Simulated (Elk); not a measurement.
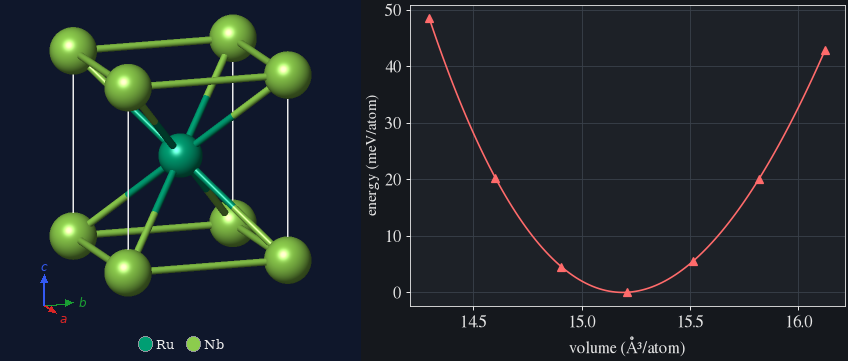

The figure shows the energy against volume for NbRu, space group P4/mmm (No. 123). The conventional cell is drawn beside the plot.

Structure:
```cif
data_structure
_symmetry_space_group_name_H-M 'P 1'
_symmetry_Int_Tables_number 1
_cell_length_a 3.0000
_cell_length_b 3.0000
_cell_length_c 3.3800
_cell_angle_alpha 90.000
_cell_angle_beta 90.000
_cell_angle_gamma 90.000
_cell_volume 30.42
loop_
_atom_site_label
_atom_site_type_symbol
_atom_site_fract_x
_atom_site_fract_y
_atom_site_fract_z
_atom_site_occupancy
Ru1 Ru 0.50000 0.50000 0.50000 1
Nb1 Nb 0.00000 0.00000 0.00000 1
```

How it was computed, with Elk 11.2.3 (patched build): all-electron LAPW DFT, no spin polarisation; energies at scaled volumes of the given cell, shape and fractions fixed, counted from the fit's minimum, third-order Birch-Murnaghan fit. Level: LDA.

k mesh 9×9×8; occupations Fermi–Dirac; smearing width 0.05 eV; potentials APW+lo converged; program settings rgkmax 10.

> How stiff is the solid, and where is its volume at rest?

A third-order Birch–Murnaghan fit gives V0 = 15.19 Å³/atom, B0 = 266 GPa and B′ = 4.3.

Caveats: shape and atomic fractions are frozen while scaling, which makes layered, chain and framework solids too stiff.

The LDA equation of state behind this (2 atoms in its input) needed 6.7 min (wall time) on 2 threads of Intel Xeon 6975P-C (Granite Rapids). Command: `OMP_NUM_THREADS=2 elk`. The host was shared, so the time is rough.
